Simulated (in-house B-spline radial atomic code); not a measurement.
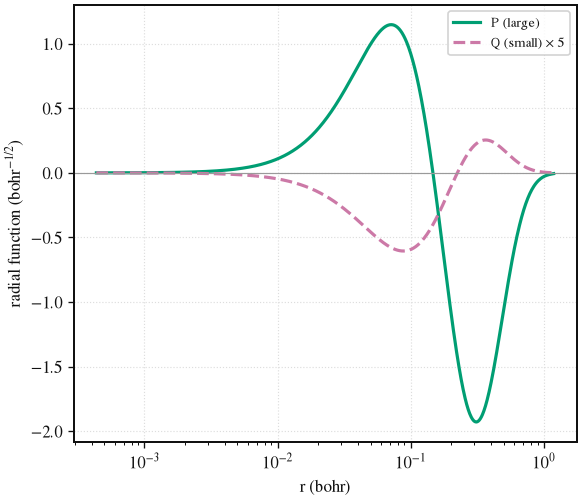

The Pd²⁹⁺ ion; electrons: [Ne] 3s2 3p5 (open shells shared over both j by 2j + 1). The calculation used an in-house B-spline radial code at this level: Dirac-Coulomb PBEsol, spherical fractional occupations, Fermi nucleus, basis-set limit.

```
Z = 46
electrons = 17.0
configuration = [Ne] 3s2 3p5
hamiltonian = dirac
method = pbesol
spin_polarised = False
nucleus = fermi
rms_radius = 4.5318
mass_number = 106
atomic_mass = 105.903480287
speed_of_light = 137.035999084
```

The plot shows the large and small radial components of one occupied spinor.

**Which spinor (n, l, j) is it?**

It is 3p3/2. The spinor has κ = −2: the large component has l = 1 and 1 radial node (r = 0.147 bohr), the small one has l = 2. The small component carries 0.20 % of the norm; ⟨r⟩ = 0.334 bohr and the eigenvalue is −1681 eV. The nodes of P give n − l − 1 and its extent picks the shell; Q has as many nodes as P for κ < 0 and one more for κ > 0.

Cost: the run behind this needed 0.82 s of wall time on one thread (processor not recorded).
